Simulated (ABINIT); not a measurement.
# Selenium (P3_121, 3 atoms a cell): a self-consistent loop beyond G0W0, cycle by cycle, part 2 of 2

Aim: iterate the self-energy on Selenium (P3_121, 3 atoms a cell) and follow the gap from cycle to cycle.

ABINIT 10.8.3; PBE and many-body steps on it, plane waves. Known limits of the many-body steps: not at the basis limit; no spin-orbit coupling; coarse k mesh.

So far. Step 11 (evGW, cycle 1): Against G0W0 in ABINIT (3×3×2 mesh, 135 bands, screening to 130.6 eV, Godby-Needs plasmon pole), the gap moves by +0.233 eV. Step 14 (evGW, cycle 2): Against the cycle before, the gap moves by +0.010 eV.

## 15. Screening, 3×3×2 mesh, 135 bands, screening to 130.6 eV

This step: RPA screening on PBE, plane waves, norm-conserving pseudopotentials.

The input, run.abi:

```
acell 3*1.0 Angstrom
rprim 
  4.366199999998 0.000000000000 0.000000000000
  -2.183099999999 3.781240118002 0.000000000000
  0.000000000000 0.000000000000 4.953600000000
ntypat 1
znucl 34
natom 3
typat 1 1 1
xred 
  0.225400000000 0.000000000000 0.333333333333
  0.000000000000 0.225400000000 0.666666666667
  0.774600000000 0.774600000000 0.000000000000
pp_dirpath "pseudos"
pseudos "Se.upf"
ecut 48
ngkpt 3 3 2
nshiftk 1
shiftk 0 0 0
kptopt 1
chksymbreak 0
istwfk *1
occopt 1
irdwfk 1
optdriver 3
nband 135
ecuteps 4.8
inclvkb 2
awtr 1
symchi 1
gwcalctyp 10
mbpt_sciss 1.011 eV
nqptdm 1
qptdm 
  0 0 0
indata_prefix "in"
outdata_prefix "out"
tmpdata_prefix "tmp"
```

Started as:

```bash
OMP_NUM_THREADS=1 mpirun -n 8 abinit run.abi > log
```

Run time: 15 s. Hardware: 8 MPI ranks of AMD EPYC 7B13 (Zen 3), shared host; peak memory 2.6 GiB; 2 min of CPU time.

Numbers from this step:

* ε∞ with local fields, on this mesh, along the program's q direction: 11.51
* the same without local fields: 12.97
* plasma frequency: 34.84 eV
* plane waves in the screening matrix: 279

This screening uses the functional's bands under a rigid shift, the mean opening of the cycle before.

## 16. Screening, 3×3×2 mesh, 135 bands, screening to 130.6 eV

This step: RPA screening on PBE from quasiparticle energies, plane waves, norm-conserving pseudopotentials.

Edit run.abi of step 15 so:

```diff
@@ -30,7 +30,11 @@
 symchi 1
+irdqps 1
 gwcalctyp 10
-mbpt_sciss 1.011 eV
-nqptdm 1
+nqptdm 5
 qptdm 
-  0 0 0
+  0.3333333333 0.0000000000 0.0000000000
+  0.3333333333 0.3333333333 0.0000000000
+  0.0000000000 0.0000000000 0.5000000000
+  0.3333333333 0.0000000000 0.5000000000
+  0.3333333333 0.3333333333 0.5000000000
 indata_prefix "in"
```

The input, mrgscr.stdin:

```
2
merged
q0_SCR
out_SCR
1
```

Started as:

```bash
OMP_NUM_THREADS=1 mpirun -n 8 abinit run.abi > log; mrgscr < mrgscr.stdin
```

Elapsed: 44 s, on 8 MPI ranks; peak memory 2.5 GiB.

This step gave:

```yaml
plasma_frequency: 34.84 eV
plane_waves_in_the_screening_matrix: 279
```

This screening reads the quasiparticle levels of the cycle before.

## 17. evGW, cycle 3

This step: evGW on PBE, plane waves, norm-conserving pseudopotentials.

Edit run.abi of step 16 so:

```diff
@@ -24,12 +24,10 @@
 irdwfk 1
-optdriver 3
+optdriver 4
 nband 135
-ecuteps 4.8
-inclvkb 2
-awtr 1
-symchi 1
-irdqps 1
 gwcalctyp 10
-nqptdm 5
-qptdm 
+ecutsigx 48
+symsigma 1
+nkptgw 6
+kptgw 
+  0.0000000000 0.0000000000 0.0000000000
   0.3333333333 0.0000000000 0.0000000000
@@ -39,2 +37,13 @@
   0.3333333333 0.3333333333 0.5000000000
+bdgw 
+  31 40
+  31 40
+  31 40
+  31 40
+  31 40
+  31 40
+ecuteps 4.8
+irdscr 1
+ppmodel 1
+irdqps 1
 indata_prefix "in"
```

Started as:

```bash
OMP_NUM_THREADS=1 mpirun -n 8 abinit run.abi > log
```

Wall time 49 s (8 MPI ranks); peak memory 2.9 GiB; 6.6 min of CPU time.

This step gave:

| Property | Result |
| --- | --- |
| quasiparticle gap on the mesh | 2.158 eV |
| gap of the density functional on the mesh | 1.261 eV |
| k of the valence top | 0.3333, 0.3333, 0.5 |
| k of the conduction bottom | 0.3333, 0.3333, 0.5 |
| least direct quasiparticle gap on the computed points | 2.158 eV |

Against the cycle before, the gap moves by +0.001 eV.

## 18. Side by side

Times are wall times on 8 MPI ranks of AMD EPYC 7B13 (Zen 3), shared host, good to a factor of about two. A run's time includes the screening step that it read.

| run | mesh | bands | screening cutoff (eV) | DFT gap (eV) | gap on the mesh (eV) | direct (eV) | ε∞ used | time |
| --- | --- | --- | --- | --- | --- | --- | --- | --- |
| G0W0 | 3×3×2 | 135 | 130.6 | 1.261 | 1.914 | 1.914 | 15.72 | 64 s |
| evGW0, cycle 1 | 3×3×2 | 135 | 130.6 | 1.261 | 2.064 | 2.092 | 15.72 | 1.7 min |
| evGW0, cycle 2 | 3×3×2 | 135 | 130.6 | 1.261 | 1.990 | 1.990 | 15.72 | 1.7 min |
| evGW0, cycle 3 | 3×3×2 | 135 | 130.6 | 1.261 | 2.002 | 2.002 | 15.72 | 1.7 min |
| evGW0, cycle 4 | 3×3×2 | 135 | 130.6 | 1.261 | 2.000 | 2.000 | 15.72 | 1.7 min |
| evGW, cycle 1 | 3×3×2 | 135 | 130.6 | 1.261 | 2.147 | 2.147 | 12.03 | 1.8 min |
| evGW, cycle 2 | 3×3×2 | 135 | 130.6 | 1.261 | 2.157 | 2.157 | 11.54 | 1.8 min |
| evGW, cycle 3 | 3×3×2 | 135 | 130.6 | 1.261 | 2.158 | 2.158 | 11.51 | 1.8 min |

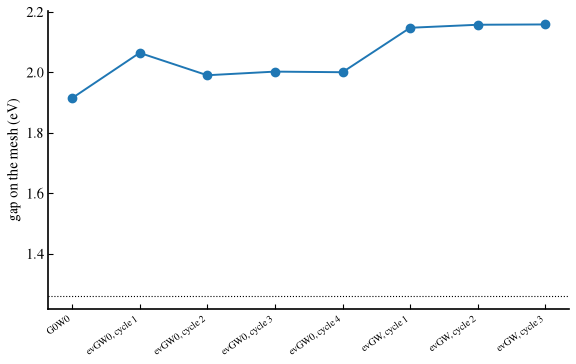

The gap through the cycles; the dotted line is the starting gap.

## 19. What came out

| Item | Value |
| --- | --- |
| G0W0 | 1.914 eV |
| evGW0, cycle 1 | 2.064 eV |
| evGW0, cycle 2 | 1.990 eV |
| evGW0, cycle 3 | 2.002 eV |
| evGW0, cycle 4 | 2.000 eV |
| evGW, cycle 1 | 2.147 eV |
| evGW, cycle 2 | 2.157 eV |
| evGW, cycle 3 | 2.158 eV |
| known limits | not at the basis limit; no spin-orbit coupling; coarse k mesh |

Only the bands that the input lists are updated; the others, empty or deep, keep the functional's energies or take a rigid shift. The evGW loop starts from the last levels of evGW0, so its cycles and time come on top of those. evGW0 ends at 2.00 eV, +0.09 eV from G0W0, after 4 cycles that took 3.2 min beside the first screening; the last moved the gap by 0.002 eV. evGW ends at 2.16 eV, +0.24 eV from G0W0, after 3 cycles that took 5.3 min beside the first screening; the last moved the gap by 0.001 eV. The first cycle of evGW0 takes the full correction, without the factor Z, so it overshoots the one-shot value. Against experiment, by evGW, cycle 3: the gap of 2.16 eV lies +0.48 eV from the measured 1.68 eV (electronic, 78 K, 2023); the gap of 2.16 eV lies +0.21 eV from the measured 1.95 ± 0.04 eV (optical, 2017). An exciton line or allowed optical edge lies below the quasiparticle gap by the binding energy; a forbidden edge can push the onset above it. These are gaps on the mesh, at modest bands and cutoff. The calculation has static nuclei and no excitons; a measured gap holds zero-point and thermal motion, which mostly lowers it. Bands and cutoff are finite, so the gap is not at the basis limit. The miss can reach some tenths of an eV and take either sign; the mesh is an error of its own. A denser mesh or path gives a starting gap of 1.03 eV: the GW mesh misses a band edge, so its gaps are not the fundamental one. The 3×3×2 mesh is coarse for this cell, which bears on the long-range parts of exchange and screening. In the updated screening the q = 0 part is built from Kohn-Sham bands under a rigid shift, the other q from the quasiparticle levels. The many-body steps are scalar-relativistic: spin-orbit coupling is not in them.

[Paths, hosts, dates, memory and timing lines, banners, echoed tables and standing remarks are left out of the program output.]

[Logs are printed without paths, hosts, clocks, repeated set-up lines and the standing remarks that a program may print on its own settings, such as how far it seeks lower states.]

[Runs of the session that timed out or met a known fault of the program may be left out.]

[Hosts, paths, dates, database ids (printed as entryN), source tags and the programs' standing remarks are cut or masked in the printed files.]

[G0W0 gaps are taken among the corrected bands and points alone; a level outside them can change the order at an edge.]

[Where the unnamed code stands beside ABINIT at settings called matched, ABINIT's density can come from a denser mesh and the files from another edition; pairs whose starting gaps differed by over 0.03 eV were left out, so agreement reads better than it is.]
